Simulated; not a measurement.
# C8H14HfO3: one molecule under many settings

How do the results and run time of C8H14HfO3 respond when the settings are drawn wide?

Program: an electronic-structure code, Gaussian basis. Level of theory: the settings change from run to run. These are calculated values, not measurements.

## Step 1: The geometry

An earlier PBE0-D4 in a triple-zeta def2 set relaxation fixed the geometry. Hf takes a core potential in def2 sets; no spin-orbit term is included.

SMILES `CC[C@@]12[C@H]3[C@H]4[C@H]5[C@@H]1[Hf]4532([OH])([OH])[O]C`, 26 atoms, charge 0, spin multiplicity 1.

Atoms are counted from 1 here; the program's logs count them from 0.

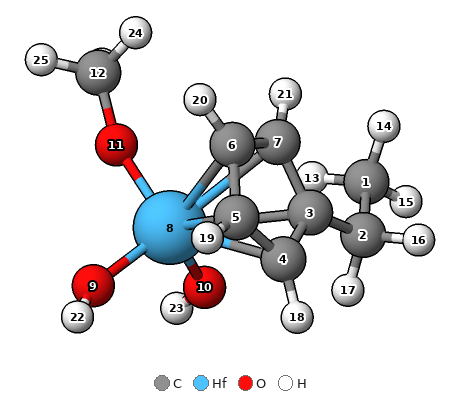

The geometry (carbon grey, hafnium blue, oxygen red, hydrogen white); atoms are numbered from 1 in the order of the file.

## Step 2: wB97M-V/def2-TZVP

Options: atoms shaken by 0.08 Å, a grid of angular degree 23.

in.yaml reads:

```yaml
crystal:
  periodic: [false, false, false]
  atoms:
    - {symbol: C, position_ang: [1.995006, 1.910179, 1.041317]}
    - {symbol: C, position_ang: [0.413554, 2.174418, 0.761713]}
    - {symbol: C, position_ang: [-0.237503, 1.371941, -0.050613]}
    - {symbol: C, position_ang: [-1.725425, 1.457333, -0.230431]}
    - {symbol: C, position_ang: [-1.910808, 0.590738, -1.420756]}
    - {symbol: C, position_ang: [-0.633955, -0.135521, -1.796258]}
    - {symbol: C, position_ang: [0.303607, 0.692857, -1.214053]}
    - {symbol: Hf, position_ang: [-0.835248, -1.082463, 0.338076]}
    - {symbol: O, position_ang: [-2.591124, -2.043861, 0.562968]}
    - {symbol: O, position_ang: [-0.473725, -0.372798, 2.247601]}
    - {symbol: O, position_ang: [0.402401, -2.283876, -0.021290]}
    - {symbol: C, position_ang: [1.511363, -3.040742, -0.740799]}
    - {symbol: H, position_ang: [1.962288, 0.790457, 1.397319]}
    - {symbol: H, position_ang: [2.239494, 2.132822, 0.184893]}
    - {symbol: H, position_ang: [2.343570, 2.479196, 1.779507]}
    - {symbol: H, position_ang: [0.377063, 3.299628, 0.522252]}
    - {symbol: H, position_ang: [-0.040613, 2.139374, 1.726553]}
    - {symbol: H, position_ang: [-2.517950, 1.761656, 0.369991]}
    - {symbol: H, position_ang: [-2.939709, 0.009472, -1.804994]}
    - {symbol: H, position_ang: [-0.429443, -0.472312, -2.621770]}
    - {symbol: H, position_ang: [1.291134, 0.456112, -1.517212]}
    - {symbol: H, position_ang: [-3.439307, -2.107917, 0.567361]}
    - {symbol: H, position_ang: [-0.408015, -0.927988, 2.908969]}
    - {symbol: H, position_ang: [1.925647, -2.225893, -1.733696]}
    - {symbol: H, position_ang: [1.246588, -4.026485, -0.980853]}
    - {symbol: H, position_ang: [2.278280, -2.995859, -0.120293]}
basis:
  gaussian: {orbitals: def2-TZVP, final_grid: {core_spheres: 8, valence_spheres: 7, degree: 23}}
hamiltonian: {xc: {name: wB97M-V}}
```

Command:

```console
$ dft run in.yaml --threads 11 --pin off --events-out ev --progress --plain --max-ram 110592MiB --backend cuda --devices 0, --max-vram 75GiB
```

Standard output, shortened:

```text
Functional definition: wB97M-V
  name "wB97M-V"
  cite "Mardirossian & Head-Gordon, J. Chem. Phys. 144, 214110 (2016) doi:10.1063/1.4952647"
  cite "Becke, J. Chem. Phys. 107, 8554 (1997) doi:10.1063/1.475007"
  cite "Vydrov & Van Voorhis, J. Chem. Phys. 133, 244103 (2010) doi:10.1063/1.3521275"
  # Of w^i u^j: cxij and so on, Table III.
[...]
  gx(w, u) = 1 - cx + cx01*u + cx10*w
  gss(w, u) = css00 + css04*u^4 + css10*w + css20*w^2 + css43*w^4*u^3
  gos(w, u) = cos00 + cos10*w + (cos20 + cos21*u)*w^2 + (cos60 + cos61*u)*w^6
[...]
      + integral(e_c_pw_mod_opposite_spin*gos(b97_w_opposite, b97_u_opposite)) + vv10(b, c)
2867 factors; their error is unknown
758 factors; integrals over basis functions are off by at most 8.9e-6 eV
[...]
mean field -15968.85828543 eV, -586.8447179086 hartree, gradient 8.9e-5 eV, S^2 0.000000; 0 other end points of the search recorded, 0 dependent functions left out
reference -15968.85835535 eV, -586.8447204782 hartree; 49, 49 occupied and 416, 416 virtual orbitals, 2867 factors
Total energy: -15968.85835535 eV, -586.8447204782 hartree
```

Wall time 2.7 s (1 × H100 with 11 threads of AMD EPYC 7R13, shared host).

## Step 3: revPBE/def2-mTZVP

This run has D3(BJ) with three-body dispersion, the search for lower states set to full.

in.yaml reads:

```yaml
crystal:
  periodic: [false, false, false]
  atoms:
    - {symbol: C, position_ang: [1.873949, 1.990028, 1.029934]}
    - {symbol: C, position_ang: [0.399015, 2.298336, 0.845136]}
    - {symbol: C, position_ang: [-0.289289, 1.439506, -0.168409]}
    - {symbol: C, position_ang: [-1.691135, 1.292566, -0.308411]}
    - {symbol: C, position_ang: [-1.950641, 0.435922, -1.402486]}
    - {symbol: C, position_ang: [-0.712319, 0.023869, -1.929825]}
    - {symbol: C, position_ang: [0.309506, 0.638276, -1.165584]}
    - {symbol: Hf, position_ang: [-0.864998, -0.996068, 0.373283]}
    - {symbol: O, position_ang: [-2.527236, -1.995464, 0.524304]}
    - {symbol: O, position_ang: [-0.413524, -0.388184, 2.198897]}
    - {symbol: O, position_ang: [0.440731, -2.345021, -0.072670]}
    - {symbol: C, position_ang: [1.485837, -2.978625, -0.719788]}
    - {symbol: H, position_ang: [2.014386, 0.959542, 1.364031]}
    - {symbol: H, position_ang: [2.436194, 2.131878, 0.103396]}
    - {symbol: H, position_ang: [2.311893, 2.648012, 1.783020]}
    - {symbol: H, position_ang: [0.277783, 3.346081, 0.544965]}
    - {symbol: H, position_ang: [-0.117101, 2.185878, 1.802404]}
    - {symbol: H, position_ang: [-2.433970, 1.765474, 0.319384]}
    - {symbol: H, position_ang: [-2.925057, 0.129039, -1.753037]}
    - {symbol: H, position_ang: [-0.564052, -0.654893, -2.757581]}
    - {symbol: H, position_ang: [1.371079, 0.506903, -1.317692]}
    - {symbol: H, position_ang: [-3.470200, -2.053921, 0.412601]}
    - {symbol: H, position_ang: [-0.308554, -0.898103, 3.000231]}
    - {symbol: H, position_ang: [1.821223, -2.406818, -1.595420]}
    - {symbol: H, position_ang: [1.182602, -3.974901, -1.062782]}
    - {symbol: H, position_ang: [2.343900, -3.099279, -0.047891]}
basis:
  gaussian: {orbitals: def2-mTZVP}
hamiltonian: {xc: {name: revPBE}, dispersion: d3bjatm}
scf: {lower_state_search: full}
output: {forces: true}
```

Command:

```console
$ dft run in.yaml --threads 11 --pin off --events-out ev --progress --plain --max-ram 110592MiB --backend cpu
```

Standard output, shortened:

```text
Functional definition: revPBE
  name "revPBE"
  cite "Zhang & Yang, Phys. Rev. Lett. 80, 890 (1998) doi:10.1103/PhysRevLett.80.890"
  cite "Perdew, Burke & Ernzerhof, Phys. Rev. Lett. 77, 3865 (1996) doi:10.1103/PhysRevLett.77.3865"
[...]
2872 factors; their error is unknown
[...]
mean field -15978.86829812 eV, -587.2125790898 hartree, gradient 3.4e-5 eV, S^2 0.000000; 5 other end points of the search recorded, 0 dependent functions left out
[...]
reference -15978.86838730 eV, -587.2125823672 hartree; 49, 49 occupied and 253, 253 virtual orbitals, 2872 factors
Total energy: -15980.59665192 eV, -587.2760949208 hartree
Atom 0 at     1.873949     1.990028     1.029934 Å, force     0.110771    -0.019582     0.024419 eV/Å
Atom 1 at     0.399015     2.298336     0.845136 Å, force    -0.045591     0.044418     0.024531 eV/Å
[...]
Atom 16 at    -0.117101     2.185878     1.802404 Å, force    -0.116713     0.006233     0.219416 eV/Å
Atom 17 at    -2.433970     1.765474     0.319384 Å, force    -0.183915     0.118664     0.158625 eV/Å
Atom 18 at    -2.925057     0.129039    -1.753037 Å, force    -0.252582    -0.081659    -0.087406 eV/Å
Atom 19 at    -0.564052    -0.654893    -2.757581 Å, force     0.040623    -0.177549    -0.210479 eV/Å
Atom 20 at     1.371079     0.506903    -1.317692 Å, force     0.243196    -0.037152    -0.041291 eV/Å
Atom 21 at    -3.470200    -2.053921     0.412601 Å, force    -0.800680     0.051302    -0.144500 eV/Å
Atom 22 at    -0.308554    -0.898103     3.000231 Å, force     0.071353    -0.470270     0.607981 eV/Å
Atom 23 at     1.821223    -2.406818    -1.595420 Å, force     0.111019     0.138542    -0.245420 eV/Å
Atom 24 at     1.182602    -3.974901    -1.062782 Å, force    -0.053797    -0.282434    -0.106253 eV/Å
Atom 25 at     2.343900    -3.099279    -0.047891 Å, force     0.255403    -0.048603     0.165403 eV/Å
Dipole moment:    -0.042720    -0.013042    -0.112699 e Å
```

Wall time 10 s (11 threads of AMD EPYC 7R13, shared host).

Largest force 0.815 eV/Å, dipole 0.58 D.

## Step 4: PBE/def2-TZVPP

Set apart from the defaults: multiplicity 3, atoms shaken by 0.15 Å, a grid of angular degree 23, D3(BJ) with three-body dispersion, the search for lower states set to light.

in.yaml reads:

```yaml
crystal:
  periodic: [false, false, false]
  atoms:
    - {symbol: C, position_ang: [1.740460, 1.887243, 0.837857]}
    - {symbol: C, position_ang: [0.555663, 2.282607, 0.913312]}
    - {symbol: C, position_ang: [0.003772, 1.371732, -0.183608]}
    - {symbol: C, position_ang: [-1.796515, 1.186354, -0.155834]}
    - {symbol: C, position_ang: [-2.186926, 0.516437, -1.354736]}
    - {symbol: C, position_ang: [-0.625073, 0.030388, -1.822866]}
    - {symbol: C, position_ang: [0.361905, 0.788535, -1.065014]}
    - {symbol: Hf, position_ang: [-0.869549, -0.957228, 0.294477]}
    - {symbol: O, position_ang: [-2.546361, -2.023263, 0.620536]}
    - {symbol: O, position_ang: [-0.584781, -0.349228, 2.324735]}
    - {symbol: O, position_ang: [0.686799, -2.522988, 0.043082]}
    - {symbol: C, position_ang: [1.368248, -3.182806, -0.482494]}
    - {symbol: H, position_ang: [1.799228, 1.110257, 1.736230]}
    - {symbol: H, position_ang: [2.434209, 2.048137, -0.200827]}
    - {symbol: H, position_ang: [2.242661, 2.676548, 1.595975]}
    - {symbol: H, position_ang: [0.137494, 3.231450, 0.685967]}
    - {symbol: H, position_ang: [-0.114686, 2.225627, 1.975445]}
    - {symbol: H, position_ang: [-2.189525, 1.511692, 0.398137]}
    - {symbol: H, position_ang: [-3.016099, 0.268228, -2.133372]}
    - {symbol: H, position_ang: [-0.638171, -0.569174, -2.551312]}
    - {symbol: H, position_ang: [1.300056, 0.432458, -1.316815]}
    - {symbol: H, position_ang: [-3.774477, -2.033623, 0.538257]}
    - {symbol: H, position_ang: [-0.190604, -1.125395, 3.208663]}
    - {symbol: H, position_ang: [1.884121, -2.474536, -1.823699]}
    - {symbol: H, position_ang: [1.229856, -4.083665, -0.998506]}
    - {symbol: H, position_ang: [2.405975, -3.102618, -0.047060]}
basis:
  gaussian: {orbitals: def2-TZVPP, final_grid: {core_spheres: 8, valence_spheres: 7, degree: 23}}
magnetization: {spin_polarized: true, initial_magnetization: 2}
hamiltonian: {xc: {name: PBE}, dispersion: d3bjatm}
scf: {lower_state_search: light}
output: {forces: true}
```

Command:

```console
$ dft run in.yaml --threads 11 --pin off --events-out ev --progress --plain --max-ram 110592MiB --backend cuda --devices 0, --max-vram 75GiB
```

Standard output, shortened:

```text
Functional definition: PBE
  name "PBE"
  cite "Perdew, Burke & Ernzerhof, Phys. Rev. Lett. 77, 3865 (1996) doi:10.1103/PhysRevLett.77.3865"
  parent pbe
[...]
3077 factors; their error is unknown
[...]
mean field -15943.17651144 eV, -585.9009301224 hartree, gradient 2.2e-5 eV, S^2 2.006764; 6 other end points of the search recorded, 0 dependent functions left out
[...]
reference -15943.17656864 eV, -585.9009322244 hartree; 50, 48 occupied and 543, 545 virtual orbitals, 3077 factors
Total energy: -15943.93540487 eV, -585.9288189413 hartree
Atom 0 at     1.740460     1.887243     0.837857 Å, force    16.318638    -0.077609     4.560637 eV/Å
Atom 1 at     0.555663     2.282607     0.913312 Å, force   -15.431016     1.273970    -0.215372 eV/Å
Atom 2 at     0.003772     1.371732    -0.183608 Å, force   -13.353199    13.591928    19.719537 eV/Å
[...]
Atom 16 at    -0.114686     2.225627     1.975445 Å, force     1.854572    -0.858139    -2.268916 eV/Å
Atom 17 at    -2.189525     1.511692     0.398137 Å, force   -17.367876    14.969384    24.291101 eV/Å
Atom 18 at    -3.016099     0.268228    -2.133372 Å, force     1.163020     0.706107     1.912555 eV/Å
Atom 19 at    -0.638171    -0.569174    -2.551312 Å, force     1.027991    -4.461946    -6.243813 eV/Å
Atom 20 at     1.300056     0.432458    -1.316815 Å, force     2.665476    -0.079123    -0.587909 eV/Å
Atom 21 at    -3.774477    -2.033623     0.538257 Å, force     5.916502     0.204640     0.310213 eV/Å
Atom 22 at    -0.190604    -1.125395     3.208663 Å, force    -1.562152     3.104895    -3.905206 eV/Å
Atom 23 at     1.884121    -2.474536    -1.823699 Å, force    -0.294776    -0.494797     0.736526 eV/Å
Atom 24 at     1.229856    -4.083665    -0.998506 Å, force    -1.109706    -2.104412    -0.943653 eV/Å
Atom 25 at     2.405975    -3.102618    -0.047060 Å, force     0.820984    -0.790413    -0.607705 eV/Å
Dipole moment:     0.004467     0.025391    -0.149059 e Å
```

It took 13 s on 1 × H100 with 11 threads of AMD EPYC 7R13, shared host.

Largest force 33.853 eV/Å, dipole 0.73 D, ⟨S²⟩ 2.007.

## Step 5: r2SCAN50/def2-mTZVP

This run has atoms shaken by 0.08 Å, finite nuclei.

in.yaml reads:

```yaml
crystal:
  periodic: [false, false, false]
  atoms:
    - {symbol: C, position_ang: [1.923299, 1.944190, 1.054600]}
    - {symbol: C, position_ang: [0.547404, 2.185132, 0.810449]}
    - {symbol: C, position_ang: [-0.289505, 1.540983, -0.140494]}
    - {symbol: C, position_ang: [-1.826326, 1.144584, -0.275674]}
    - {symbol: C, position_ang: [-1.967835, 0.401585, -1.483794]}
    - {symbol: C, position_ang: [-0.800212, -0.009052, -1.960152]}
    - {symbol: C, position_ang: [0.290938, 0.549190, -1.150138]}
    - {symbol: Hf, position_ang: [-0.807292, -1.052014, 0.295765]}
    - {symbol: O, position_ang: [-2.590706, -1.996941, 0.515131]}
    - {symbol: O, position_ang: [-0.327038, -0.502796, 2.194804]}
    - {symbol: O, position_ang: [0.403831, -2.229463, -0.230787]}
    - {symbol: C, position_ang: [1.523156, -2.954868, -0.636913]}
    - {symbol: H, position_ang: [1.912292, 1.058883, 1.258561]}
    - {symbol: H, position_ang: [2.331121, 2.191102, 0.113517]}
    - {symbol: H, position_ang: [2.334419, 2.712736, 1.667850]}
    - {symbol: H, position_ang: [0.274430, 3.340778, 0.611874]}
    - {symbol: H, position_ang: [-0.104310, 2.260463, 1.722109]}
    - {symbol: H, position_ang: [-2.369715, 1.737137, 0.399916]}
    - {symbol: H, position_ang: [-3.055492, 0.089782, -1.776743]}
    - {symbol: H, position_ang: [-0.526387, -0.879478, -2.592681]}
    - {symbol: H, position_ang: [1.449178, 0.581928, -1.357656]}
    - {symbol: H, position_ang: [-3.429608, -2.006918, 0.397128]}
    - {symbol: H, position_ang: [-0.367516, -1.102524, 3.074877]}
    - {symbol: H, position_ang: [1.775294, -2.383024, -1.587396]}
    - {symbol: H, position_ang: [1.070924, -4.032796, -1.087139]}
    - {symbol: H, position_ang: [2.476740, -3.158437, -0.087160]}
basis:
  gaussian: {orbitals: def2-mTZVP, nuclear_model: gaussian}
hamiltonian: {xc: {name: r2SCAN50}}
output: {forces: true}
```

Command:

```console
$ dft run in.yaml --threads 11 --pin off --events-out ev --progress --plain --max-ram 110592MiB --backend cpu
```

Standard output, shortened:

```text
Functional definition: r2SCAN50
  name "r2SCAN50"
  cite "Bursch, Neugebauer, Ehlert & Grimme, J. Chem. Phys. 156, 134105 (2022) doi:10.1063/5.0086040"
  cite "Furness, Kaplan, Ning, Perdew & Sun, J. Phys. Chem. Lett. 11, 8208 (2020) doi:10.1021/acs.jpclett.0c02405"
  cite "Furness, Kaplan, Ning, Perdew & Sun, J. Phys. Chem. Lett. 11, 9248 (2020) doi:10.1021/acs.jpclett.0c03077"
  parent r2scan
[...]
2947 factors; integrals over basis functions are off by at most 1.0e-3 eV
[...]
mean field -15962.87485683 eV, -586.6248309634 hartree, gradient 4.0e-5 eV, S^2 0.000000; 0 other end points of the search recorded, 0 dependent functions left out
[...]
reference -15962.87486881 eV, -586.6248314037 hartree; 49, 49 occupied and 253, 253 virtual orbitals, 2947 factors
Total energy: -15962.87486881 eV, -586.6248314037 hartree
[...]
Atom 16 at    -0.104310     2.260463     1.722109 Å, force     0.993472    -0.967824    -0.106459 eV/Å
Atom 17 at    -2.369715     1.737137     0.399916 Å, force    -1.780959    -0.041301     0.017474 eV/Å
Atom 18 at    -3.055492     0.089782    -1.776743 Å, force     2.733358     0.401491     0.318463 eV/Å
Atom 19 at    -0.526387    -0.879478    -2.592681 Å, force    -0.909456     1.262908    -0.024096 eV/Å
Atom 20 at     1.449178     0.581928    -1.357656 Å, force    -2.945149    -0.632494     0.216139 eV/Å
Atom 21 at    -3.429608    -2.006918     0.397128 Å, force    -8.154557     0.027785    -1.235825 eV/Å
Atom 22 at    -0.367516    -1.102524     3.074877 Å, force     0.144898     2.482181    -3.911393 eV/Å
Atom 23 at     1.775294    -2.383024    -1.587396 Å, force     0.568044    -1.173530     1.135974 eV/Å
Atom 24 at     1.070924    -4.032796    -1.087139 Å, force     1.665112     2.851964     1.567486 eV/Å
Atom 25 at     2.476740    -3.158437    -0.087160 Å, force    -1.686934     0.730001     0.486860 eV/Å
Dipole moment:     0.288782     0.007783    -0.156824 e Å
```

It took 9.5 s on 11 threads of AMD EPYC 7R13, shared host.

Largest force 10.545 eV/Å, dipole 1.58 D.

## Step 6: B2PLYP/def2-mTZVP

in.yaml reads:

```yaml
crystal:
  periodic: [false, false, false]
  atoms:
    - {symbol: C, position_ang: [1.873949, 1.990028, 1.029934]}
    - {symbol: C, position_ang: [0.399015, 2.298336, 0.845136]}
    - {symbol: C, position_ang: [-0.289289, 1.439506, -0.168409]}
    - {symbol: C, position_ang: [-1.691135, 1.292566, -0.308411]}
    - {symbol: C, position_ang: [-1.950641, 0.435922, -1.402486]}
    - {symbol: C, position_ang: [-0.712319, 0.023869, -1.929825]}
    - {symbol: C, position_ang: [0.309506, 0.638276, -1.165584]}
    - {symbol: Hf, position_ang: [-0.864998, -0.996068, 0.373283]}
    - {symbol: O, position_ang: [-2.527236, -1.995464, 0.524304]}
    - {symbol: O, position_ang: [-0.413524, -0.388184, 2.198897]}
    - {symbol: O, position_ang: [0.440731, -2.345021, -0.072670]}
    - {symbol: C, position_ang: [1.485837, -2.978625, -0.719788]}
    - {symbol: H, position_ang: [2.014386, 0.959542, 1.364031]}
    - {symbol: H, position_ang: [2.436194, 2.131878, 0.103396]}
    - {symbol: H, position_ang: [2.311893, 2.648012, 1.783020]}
    - {symbol: H, position_ang: [0.277783, 3.346081, 0.544965]}
    - {symbol: H, position_ang: [-0.117101, 2.185878, 1.802404]}
    - {symbol: H, position_ang: [-2.433970, 1.765474, 0.319384]}
    - {symbol: H, position_ang: [-2.925057, 0.129039, -1.753037]}
    - {symbol: H, position_ang: [-0.564052, -0.654893, -2.757581]}
    - {symbol: H, position_ang: [1.371079, 0.506903, -1.317692]}
    - {symbol: H, position_ang: [-3.470200, -2.053921, 0.412601]}
    - {symbol: H, position_ang: [-0.308554, -0.898103, 3.000231]}
    - {symbol: H, position_ang: [1.821223, -2.406818, -1.595420]}
    - {symbol: H, position_ang: [1.182602, -3.974901, -1.062782]}
    - {symbol: H, position_ang: [2.343900, -3.099279, -0.047891]}
basis:
  gaussian: {orbitals: def2-mTZVP}
hamiltonian: {xc: {name: B2PLYP}}
output: {forces: true}
```

Same command.

Standard output, shortened:

```text
Functional definition: B2PLYP
  name "B2PLYP"
  cite "Grimme, J. Chem. Phys. 124, 034108 (2006) doi:10.1063/1.2148954"
  cite "Becke, Phys. Rev. A 38, 3098 (1988) doi:10.1103/PhysRevA.38.3098"
  cite "Lee, Yang & Parr, Phys. Rev. B 37, 785 (1988) doi:10.1103/PhysRevB.37.785"
[...]
2945 factors; integrals over basis functions are off by at most 1.2e-3 eV
[...]
mean field -15946.34508061 eV, -586.0173728914 hartree, gradient 2.3e-6 eV, S^2 0.000000; 0 other end points of the search recorded, 0 dependent functions left out
11 core orbitals not correlated: weight in the atoms' cores, before any rotation towards them, 1.000 or more for the frozen orbitals, at most 0.000 for the correlated occupied ones
reference -15946.34535167 eV, -586.0173828528 hartree; 38, 38 occupied and 253, 253 virtual orbitals, 2945 factors
second order -65.85434366 eV of doubles, -0.00000000 eV of singles
[...]
Atom 16 at    -0.117101     2.185878     1.802404 Å, force     0.043795     0.023878    -0.064064 eV/Å
Atom 17 at    -2.433970     1.765474     0.319384 Å, force     0.028694    -0.014173    -0.038702 eV/Å
Atom 18 at    -2.925057     0.129039    -1.753037 Å, force     0.051223     0.026624     0.009367 eV/Å
Atom 19 at    -0.564052    -0.654893    -2.757581 Å, force    -0.010601     0.046189     0.030403 eV/Å
Atom 20 at     1.371079     0.506903    -1.317692 Å, force    -0.066713     0.012952    -0.018731 eV/Å
Atom 21 at    -3.470200    -2.053921     0.412601 Å, force    -0.481496     0.021985    -0.083636 eV/Å
Atom 22 at    -0.308554    -0.898103     3.000231 Å, force     0.043773    -0.272083     0.377084 eV/Å
Atom 23 at     1.821223    -2.406818    -1.595420 Å, force    -0.033875    -0.043805     0.074388 eV/Å
Atom 24 at     1.182602    -3.974901    -1.062782 Å, force     0.027831     0.088117     0.032842 eV/Å
Atom 25 at     2.343900    -3.099279    -0.047891 Å, force    -0.077079     0.007925    -0.056554 eV/Å
Dipole moment:    -0.035490    -0.004301    -0.143671 e Å
```

Wall time 26 s (11 threads of AMD EPYC 7R13, shared host).

Largest force 0.740 eV/Å, dipole 0.71 D.

[end of part 1 of 2]
